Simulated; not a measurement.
# Formation energy and levels of the vacancy V_O in SnO2 (P4_2/mnm)

Charge states of V_O in SnO2 (P4_2/mnm), set against the band edges. Model: a cell of 24 host atoms with 1 O taken out.

Program: an electronic-structure code. Level of theory: place-levels on PBEsol runs: charge-transition levels and formation energies with image-charge correction and potential alignment at the atomic sites; PAW set soft_1. Results are calculated unless marked as measured.

**Measured values to reproduce.**

For SnO2, rutile (bulk crystal), “Study on the Photocatalytic Properties of Flower-Shaped SnO2” (2022, pmc:9565917) quotes earlier work: band gap (experimental gap quoted from earlier work) 3.6 eV [literature value quoted in passing in the paper's theory part; sample, method and …].

## Step 1: Starting point

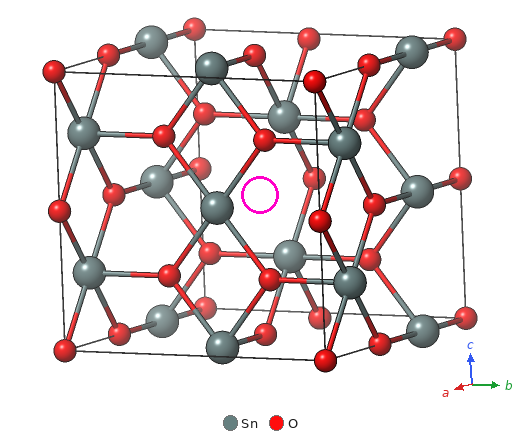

The cell as given, from a free direction (tin teal, oxygen red). A ring marks the centre wherever it is empty. Some periodic images of atoms are drawn too.

The cell holds 23 atoms: 8 Sn and 15 O. Its edges and angles: a = 6.743 Å, b = 6.743 Å, c = 6.424 Å, α = 90.0°, β = 90.0°, γ = 90.0°. It derives from SnO2 (space group P4_2/mnm). Nearest the centre at fractional (0.194, 0.500, 0.500): Sn16 at 2.07 Å, Sn13 at 2.07 Å, Sn1 at 2.07 Å, O22 at 2.61 Å, O8 at 2.92 Å, O20 at 2.92 Å, O18 at 2.92 Å, O6 at 2.92 Å.

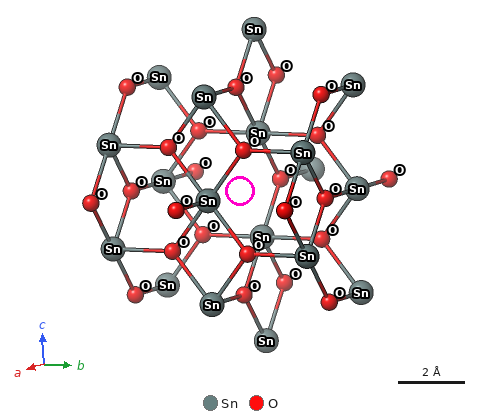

The atoms within 5 Å of the centre. A ring marks the centre wherever it is empty.

As a file:

```xyz
23
Lattice="4.7678 4.7678 0.0000 -4.7678 4.7678 0.0000 0.0000 0.0000 6.4238" Properties=species:S:1:pos:R:3 pbc="T T T"
Sn   -2.3839    2.3839    1.6060
Sn    2.3839    2.3839    1.6060
Sn    0.0000    0.0000    0.0000
Sn    0.0000    4.7678    0.0000
O    -3.8442    3.8442    1.6060
O     0.9237    3.8442    1.6060
O    -0.9237    0.9237    1.6060
O    -0.9237    5.6915    1.6060
O     1.4602    1.4602    0.0000
O     1.4602    6.2281    0.0000
O    -1.4602    3.3076    0.0000
O     3.3076    3.3076    0.0000
Sn   -2.3839    2.3839    4.8179
Sn    2.3839    2.3839    4.8179
Sn    0.0000    0.0000    3.2119
Sn    0.0000    4.7678    3.2119
O    -3.8442    3.8442    4.8179
O     0.9237    3.8442    4.8179
O    -0.9237    0.9237    4.8179
O    -0.9237    5.6915    4.8179
O     1.4602    1.4602    3.2119
O     1.4602    6.2281    3.2119
O     3.3076    3.3076    3.2119
```

Known beforehand: the electronic dielectric constant, (4.60, 4.60, 4.91), and the static one, (13.48, 13.48, 10.42), from a response run on this crystal (DFPT, PBEsol) at that run's own cell.

The cell's shortest repeat is 6.4 Å.

## Step 2: The runs of each charge state

Levels follow from differences of total energies between charge states, each relaxed by itself.

Random displacements of about 0.03 Å break the site symmetry at the start, so that the relaxation can reach a distorted minimum if there is one. Forces are taken at one point at (¼, ¼, ¼). The cell holds 1 electron more than the neutral one, with a uniform background that keeps it neutral on the whole. The electron count is odd, so at least one spin is unpaired; this run locks the moment at 1 μB.

The sampling was tested on the host first: at the k-points planned (1x1x1 shifted 0.25 0.25 0.25) its energy lies -0.002 eV an atom from the dense-mesh value, under the bound of 0.02 eV set for this test; that bounds the host's error, not the defect's.

One state's input; the others differ in charge, spin, start and seed, and in occupations where the table says so.

qm1_M1.relax/input.yaml

```yaml
crystal:
  lattice:
    - [4.76781196, 4.76781196, 0.0]
    - [-4.76781196, 4.76781196, 0.0]
    - [0.0, 0.0, 3.21190258]
  atoms:
    - { symbol: Sn, position: [0.0, 0.5, 0.5] }
    - { symbol: Sn, position: [0.5, 0.0, 0.5] }
    - { symbol: Sn, position: [0.0, 0.0, 0.0] }
    - { symbol: Sn, position: [0.5, 0.5, 0.0] }
    - { symbol: O, position: [0.0, 0.80627215, 0.5] }
    - { symbol: O, position: [0.5, 0.30627215, 0.5] }
    - { symbol: O, position: [0.0, 0.19372785, 0.5] }
    - { symbol: O, position: [0.5, 0.69372785, 0.5] }
    - { symbol: O, position: [0.30627215, 0.0, 0.0] }
    - { symbol: O, position: [0.80627215, 0.5, 0.0] }
    - { symbol: O, position: [0.19372785, 0.5, 0.0] }
    - { symbol: O, position: [0.69372785, 0.0, 0.0] }
  supercell: [1, 1, 2]
  defects: [{ vacancy: 22 }]
total_charge: -1
basis:
  ecutwfc: 420
  xc_grid: 2
hamiltonian:
  xc: pbesol
  pseudopotentials: { kind: paw, paw: { folder: soft_1 }, xc_functional: pbe }
kpoints:
  mp_grid: { grid: [1, 1, 1], shift: [0.25, 0.25, 0.25] }
magnetization:
  spin_polarized: true
  initial_magnetization: 1
  spin_locking: { lock_magnetization: hard }
scf:
  occupations: { method: fixed }
  max_iter: 60
output:
  forces: true
  charged_corrections: { epsilon: [4.6, 4.6, 4.91], static_epsilon: [13.48, 13.48, 10.42] }
relax:
  f_tol: 0.02
  max_steps: 80
  random_displacement: { amplitude: 0.03, seed: 6157 }
checkpoint:
  write: "../qm1_M1.relax.run"
  compress: false
  write_wavefunctions: true
  write_every: 100000
```

Launch:

```
$ dft run input.yaml --threads 4 --pin off --max-ram 15073MiB --backend cpu --events-out ev --progress --plain --runs-dir out
```

Defect states can disperse in a cell of this size, so the energy is taken again at a 2×2×2 shifted mesh, on the relaxed structure.

The run of this state that the levels use, under PBEsol:

qm1_M1.point/input.yaml

```yaml
crystal:
  checkpoint: "../qm1_M1.relax.run"
  host: checkpoint
total_charge: -1
basis:
  ecutwfc: 420
  xc_grid: 2
hamiltonian:
  xc: pbesol
  pseudopotentials: { kind: paw, paw: { folder: soft_1 }, xc_functional: pbe }
kpoints:
  mp_grid: { grid: [2, 2, 2], shift: [0.5, 0.5, 0.5] }
magnetization:
  spin_polarized: true
  initial_magnetization: 1
  spin_locking: { lock_magnetization: hard }
scf:
  occupations: { method: fermi_dirac, width: 0.01 }
  max_iter: 60
output:
  forces: true
  eigenvalues: true
  charged_corrections:
    epsilon: [4.6, 4.6, 4.91]
    static_epsilon: [13.48, 13.48, 10.42]
    defect_position: [0.193728, 0.5, 0.5]
  eigenstates: { localisation: true }
  populations: true
  efg: {}
  band_densities: [{ bands: [v1, v1] }, { bands: [c1, c1] }]
  write_density: true
  write_potential: true
  volumetric_format: npy
  elf: true
checkpoint:
  read: "../qm1_M1.relax.run"
  write: "../qm1_M1.point.run"
  compress: false
  write_wavefunctions: false
  write_every: 100000
```

Relaxations under PBEsol at one point at (¼, ¼, ¼); times on 4 threads of Arm Neoverse V1, shared host:

| charge | moment (μB) | occupations | outcome | steps | largest displacement against the far atoms (Å) | time |
| --- | --- | --- | --- | --- | --- | --- |
| −1 | 1 | fixed | converged | 9 | 0.22 | 27 s |
| 0 | 0 | fixed | converged | 6 | 0.06 | 9.9 s |
| +1 | 1 | fixed | converged | 7 | 0.11 | 20 s |

Single points under PBEsol at a 2×2×2 shifted mesh; times on 4 threads of Arm Neoverse V1, shared host:

| charge | moment (μB) | occupations | outcome | time |
| --- | --- | --- | --- | --- |
| −1 | 1 | fermi-dirac | converged | 26 s |
| 0 | 0 | fermi-dirac | converged | 8.1 s |
| +1 | 1 | fermi-dirac | converged | 20 s |

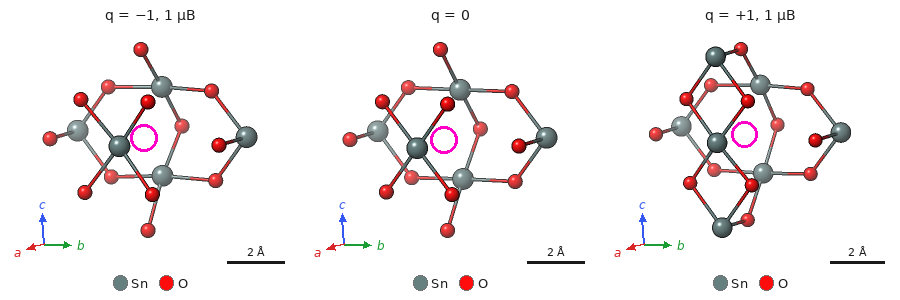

The structures near the centre after relaxation with PBEsol, by charge. A ring marks the centre wherever it is empty.

Distances (Å) from the ideal centre to the nearest atoms after relaxation with PBEsol:

| charge | moment (μB) | 1. | 2. | 3. | 4. | 5. | 6. |
| --- | --- | --- | --- | --- | --- | --- | --- |
| −1 | 1 | Sn 1.86 | Sn 1.94 | Sn 2.15 | O 2.73 | O 2.89 | O 2.89 |
| 0 | 0 | Sn 2.02 | Sn 2.02 | Sn 2.05 | O 2.65 | O 2.88 | O 2.89 |
| +1 | 1 | Sn 2.12 | Sn 2.16 | Sn 2.17 | O 2.54 | O 2.83 | O 2.86 |

## Step 3: Placing the levels, PBEsol, a 2×2×2 shifted mesh

A charged cell interacts with its images and the background, and its potential has another zero than the host's. place-levels removes the first by a point-charge model, screened by the static dielectric constant since the ions have relaxed around the charge, and the second by comparing potentials at atoms far from the defect.

The host is a run of the defect-free crystal in the same cutoffs, grids and k-points, so that basis and sampling errors cancel in part in the differences. Its band edges come from a run of the primitive cell that searches the zone for them. Chemical potentials are energies per atom of O (O2 molecule), run with the same functional and cutoff.

levels.point.yaml

```yaml
host:
  run: host.point.run
  levels_from: { run: edges.point.run }
states: [qm1_M1.point.run, q0.point.run, qp1_M1.point.run]
geometry_from:
  qm1_M1.point.run: qm1_M1.relax.run
  q0.point.run: q0.relax.run
  qp1_M1.point.run: qp1_M1.relax.run
  host.point.run: host.relax.run
chemical_potentials:
  O:
    energy: -558.291301
    dataset: <sha256 of the dataset>
epsilon: [4.6, 4.6, 4.91]
static_epsilon: [13.48, 13.48, 10.42]
vertical:
  - { from: qm1_M1.point.run, to: qm1_M1.point_neutral.run }
  - { from: qp1_M1.point.run, to: qp1_M1.point_neutral.run }
```

Launch:

```
$ dft place-levels levels.point.yaml -- --threads 4 --pin off --max-ram 15073MiB
```

Numbers of over 12 decimals in the logs are rounded to 6 here.

Output:

```text
[... repeated set-up lines and file paths are left out, and long positions are rounded to six places ...]
(+1/0) 1.072 eV above the valence edge, in the conduction band
(0/-1) 1.082 eV above the valence edge (+2.922 eV without the band-filling correction), in the conduction band
formation energy of charge +1: +3.033 eV with the Fermi level at the valence edge
formation energy of charge 0: +4.105 eV with the Fermi level at the valence edge
formation energy of charge -1: +5.186 eV with the Fermi level at the valence edge
vertical -1 to 0: no energy, since no alignment is typed
  the change from vertical[0].from (qm1_M1.point.run) to vertical[0].to (qm1_M1.point_neutral.run): by its potential at epsilon [4.6, 4.6, 4.91] it stands at 0.333 0.499 0.487, with an rms radius of about 2.9 Å (2.1 1.3 1.6 Å across the planes of the cell's [...]
vertical +1 to 0: no energy, since no alignment is typed
  the change from vertical[1].from (qp1_M1.point.run) to vertical[1].to (qp1_M1.point_neutral.run): by its potential at epsilon [4.6, 4.6, 4.91] it stands at 0.144 0.499 0.497, with an rms radius of about 2.6 Å (1.6 1.3 1.6 Å across the planes of the cell's [...]
  edges by pbesol of host.levels_from (edges.point.run), its mesh sampled to repeats of 28.61 Å (the valence edge +0.296 eV and the conduction edge -1.886 eV from those of the host's own run), gap 0.932 eV; the host is sampled to repeats of 18.63 Å
  the defect's cells are sampled to repeats of 18.63 Å, like sampling
  charge +1: -56020.7839 eV with its correction of -0.008 eV, at epsilon [13.48, 13.48, 10.42], aligned at sites: -0.2563 eV, mean over 11 atomic sites at or beyond 3.21 Å from the host's site at [0.1937, 0.4960, 0.4999] by the defect at [0.1937, 0.5000, [...]
  charge 0: +0.000 eV for its dipole among its images, +0.000 omitted
  charge -1: -55998.5401 eV with its correction of +0.381 eV, at epsilon [13.48, 13.48, 10.42], aligned at sites: -0.1325 eV, mean over 11 atomic sites at or beyond 3.21 Å from the host's site at [0.1937, 0.4960, 0.4999] by the defect at [0.1937, 0.5000, [...]
  of states[2] (qp1_M1.point.run): it parts from the run at its places by a charge that spreads by about 1.6 Å along one vector (1.1 Å or more is wide), by its potential at epsilon [4.6, 4.6, 4.91], taken for that of held ions (one typed too small widens it), [...]
  of states[1] (q0.point.run): its displacements don't fall off away from the defect: farther atoms stand 0.033 Å off the host's places. [...]
  of states[0] (qm1_M1.point.run): it parts from the run at its places by a charge that spreads by about 2.1 Å along one vector (1.2 Å or more is wide), by its potential at epsilon [4.6, 4.6, 4.91], taken for that of held ions (one typed too small widens it), [...]
  of vertical[0].from (qm1_M1.point.run): its displacements don't fall off away from the defect: farther atoms stand 0.012 Å off the host's places. [...]
  of vertical[0].to (qm1_M1.point_neutral.run): its displacements don't fall off away from the defect: farther atoms stand 0.012 Å off the host's places. [...]
  of vertical[1].from (qp1_M1.point.run): its displacements don't fall off away from the defect: farther atoms stand 0.019 Å off the host's places. [...]
  of vertical[1].to (qp1_M1.point_neutral.run): its displacements don't fall off away from the defect: farther atoms stand 0.019 Å off the host's places. [...]
```

Elapsed: 0.27 s, on 4 threads of Arm Neoverse V1, shared host.

Under PBEsol the gap is 0.93 eV, (+1/0) 1.07 (outside the gap), (0/−1) 1.08 (outside the gap) (with band filling) eV.

Levels between the charges placed, in eV above the valence top:

|  | gap (eV) | (+1/0) | (0/−1) |
| --- | --- | --- | --- |
| PBEsol | 0.93 | 1.07 | 1.08 |

Corrections by state:

| charge | moment (μB) | image terms and alignment (eV) | band filling (eV) | ε used | over the lowest of its charge, as the program ranks them, band filling apart (eV) |
| --- | --- | --- | --- | --- | --- |
| +1 | 1.0 | -0.008 | - | principal values (10.42, 13.48, 13.48) | 0.000 |
| 0 | 0.0 | 0.000 | - | - | 0.000 |
| −1 | 1.0 | 0.381 | -1.840 | principal values (10.42, 13.48, 13.48) | 0.000 |

The charged structures listed were also run neutral, and place-levels reads from each pair, by the potential or the spins, how wide the charge is by which they differ; that can be the carrier of either run.

| charge | rms radius (Å) | spread where it is widest against the cell (Å) | wide from (Å) | reading |
| --- | --- | --- | --- | --- |
| +1 | 2.6 | 1.61 | 1.11 | wide |
| −1 | 2.9 | 2.07 | 1.17 | wide |

The neutral runs of these pairs need not share the spin of the lowest neutral state, and very wide values only mean spread over the cell.

From the program's caveats on the states, each cut to its opening words:

- charge +1 (1 μB): it parts from the run at its places by a charge that spreads by about 1.6 Å along one vector (1.1 Å or more is wide), by its potential at epsilon [4.6, 4.6, [...]
- charge +1 (1 μB): its alignment with the host at atomic sites is doubtful: the mean over the far sites moves by -0.0910 eV from their farther parts to their nearer, more than [...]
- charge +1 (1 μB): the far atoms show a dipole or second moment of the defect's charge, for which the correction takes or leaves out 0.13 eV: further moments aren't read, and the [...]
- charge +1 (1 μB): its displacements don't fall off away from the defect: farther atoms stand 0.019 Å off the host's places
- charge 0: its displacements don't fall off away from the defect: farther atoms stand 0.033 Å off the host's places
- charge −1 (1 μB): it parts from the run at its places by a charge that spreads by about 2.1 Å along one vector (1.2 Å or more is wide), by its potential at epsilon [4.6, 4.6, [...]
- charge −1 (1 μB): a band-filling correction moves a carrier to the host's band edge, which changes its energy by -1.840 eV
- charge −1 (1 μB): its displacements don't fall off away from the defect: farther atoms stand 0.012 Å off the host's places

The host's formation energy from the elements is -1.739 eV per atom; it sets how far the chemical potentials can move.

Limit set by the element alone; other compounds of these elements are not counted. Chemical potentials from the elements' reference states: O 0.00 eV, Sn -5.22 eV. Formation energy by charge state (O-rich; gap 0.93 eV):

| charge | at valence top (eV) | at conduction bottom (eV) | correction included (eV) |
| --- | --- | --- | --- |
| +1 | 3.03 | 3.97 | -0.01 |
| 0 | 4.10 | 4.10 | 0.00 |
| −1 | 5.19 | 4.25 | -1.46 |

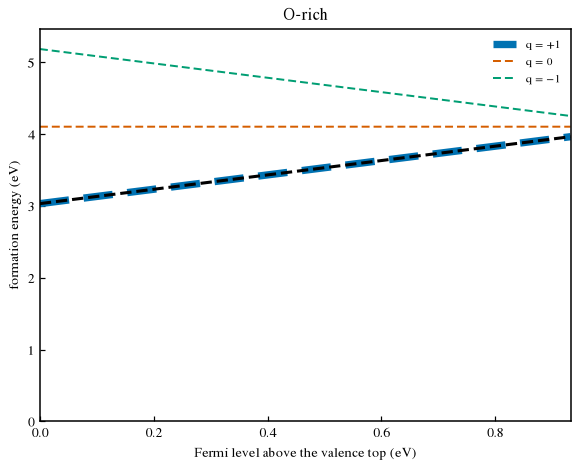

Formation energy against Fermi level; the thick line follows the lowest charge state.

Limit set by the element alone; other compounds of these elements are not counted. Chemical potentials from the elements' reference states: Sn 0.00 eV, O -2.61 eV. Formation energy by charge state (Sn-rich; gap 0.93 eV):

| charge | at valence top (eV) | at conduction bottom (eV) | correction included (eV) |
| --- | --- | --- | --- |
| +1 | 0.42 | 1.36 | -0.01 |
| 0 | 1.50 | 1.50 | 0.00 |
| −1 | 2.58 | 1.64 | -1.46 |

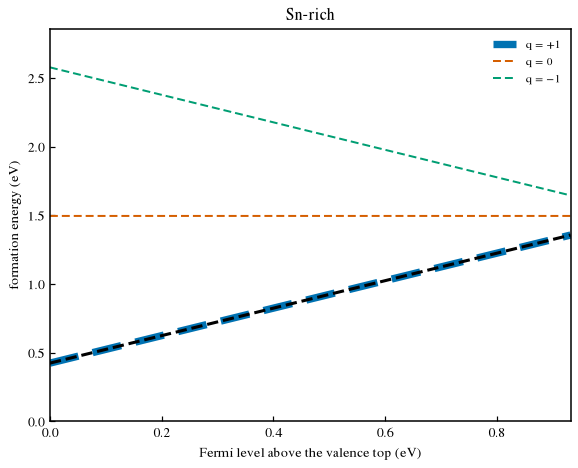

Formation energy against Fermi level; the thick line follows the lowest charge state.

## Step 4: The same at the relaxations' own k-points

The relaxations' own energies give the levels at their sampling, for comparison.

levels.relax_mesh.yaml

```yaml
host:
  run: host.relax.run
  levels_from: { run: edges.relax.run }
states: [qm1_M1.relax.run, q0.relax.run, qp1_M1.relax.run]
chemical_potentials:
  O:
    energy: -558.291301
    dataset: <sha256 of the dataset>
```

Launch:

```
$ dft place-levels levels.relax_mesh.yaml -- --threads 4 --pin off --max-ram 15073MiB
```

Output:

```text
(+1/0) 1.074 eV above the valence edge, in the conduction band
[...]
formation energy of charge +1: +3.030 eV with the Fermi level at the valence edge
formation energy of charge 0: +4.103 eV with the Fermi level at the valence edge
formation energy of charge -1: +5.182 eV with the Fermi level at the valence edge
  edges by pbesol of host.levels_from (edges.relax.run), its mesh sampled to repeats of 28.61 Å (the valence edge +0.339 eV and the conduction edge -1.900 eV from those of the host's own run), gap 0.932 eV; the host is sampled to repeats of 9.31 Å
[... the lines on each state left out ...]
```

Wall time 0.11 s (4 threads).

Levels between neighbouring charges, in eV above the valence top:

|  | gap (eV) | (+1/0) | (0/−1) |
| --- | --- | --- | --- |
| one point at (¼, ¼, ¼) | 0.93 | 1.07 | 1.08 |
| a 2×2×2 shifted mesh | 0.93 | 1.07 | 1.08 |

Going from one point at (¼, ¼, ¼) to a 2×2×2 shifted mesh moves the levels that carry no band-filling term by up to 0.00 eV and formation energies against the elements by up to 0.00 eV; band-filling terms, which differ between samplings, are in these energies.

## Step 5: Levels against the band edges, PBEsol, k-mesh 1x1x1 Gamma

The energy is taken again at the zone centre alone, on the same structure.

qm1_M1.s0/input.yaml

```yaml
crystal:
  checkpoint: "../qm1_M1.relax.run"
  host: checkpoint
total_charge: -1
basis:
  ecutwfc: 420
  xc_grid: 2
hamiltonian:
  xc: pbesol
  pseudopotentials: { kind: paw, paw: { folder: soft_1 }, xc_functional: pbe }
kpoints:
  mp_grid: { grid: [1, 1, 1] }
magnetization:
  spin_polarized: true
  initial_magnetization: 1
  spin_locking: { lock_magnetization: hard }
scf:
  occupations: { method: fermi_dirac, width: 0.01 }
  max_iter: 60
output:
  forces: true
  eigenvalues: true
  charged_corrections:
    epsilon: [4.6, 4.6, 4.91]
    static_epsilon: [13.48, 13.48, 10.42]
    defect_position: [0.193728, 0.5, 0.5]
checkpoint:
  read: "../qm1_M1.relax.run"
  write: "../qm1_M1.s0.run"
  compress: false
  write_wavefunctions: false
  write_every: 100000
```

Wall time 3.6 s (4 threads); peak memory 0.5 GiB; 13 s of CPU time.

levels.s0.yaml

```yaml
host:
  run: host.s0.run
  levels_from: { run: edges.s0.run }
states: [qm1_M1.s0.run, q0.s0.run, qp1_M1.s0.run]
geometry_from:
  qm1_M1.s0.run: qm1_M1.relax.run
  q0.s0.run: q0.relax.run
  qp1_M1.s0.run: qp1_M1.relax.run
  host.s0.run: host.relax.run
chemical_potentials:
  O:
    energy: -558.291301
    dataset: <sha256 of the dataset>
```

Launch:

```
$ dft place-levels levels.s0.yaml -- --threads 4 --pin off --max-ram 15073MiB
```

Output:

```text
(+1/0) 0.051 eV above the valence edge, 0.881 eV under the conduction edge
[...]
formation energy of charge +1: +1.739 eV with the Fermi level at the valence edge
formation energy of charge 0: +1.790 eV with the Fermi level at the valence edge
formation energy of charge -1: +3.260 eV with the Fermi level at the valence edge
  edges by pbesol of host.levels_from (edges.s0.run), its mesh sampled to repeats of 28.61 Å (the valence edge -0.108 eV and the conduction edge -0.026 eV from those of the host's own run), gap 0.932 eV; the host is sampled to repeats of 6.42 Å
[... the lines on each state left out ...]
```

Wall time 0.17 s (4 threads).

Under PBEsol the gap is 0.93 eV, (+1/0) 0.05, (0/−1) 1.47 (outside the gap) (with band filling) eV.

(Continued in part 2 of 2.)

[Logs are printed without paths, hosts, clocks, repeated set-up lines and the standing remarks that a program may print on its own settings, such as how far it seeks lower states.]

[Hosts, paths, dates, database ids (printed as entryN), source tags and the programs' standing remarks are cut or masked in the printed files.]

[Where a table of states has a column of steps, it counts the stored structures, which are thinned; the runs took as many ionic steps or more.]

[A defect's name tells the site on which it was built; relaxed atoms can leave that site.]

[For some hosts the program warned that the k-mesh of the response run may be too coarse for force constants and the static dielectric constant; such warnings are not shown here.]
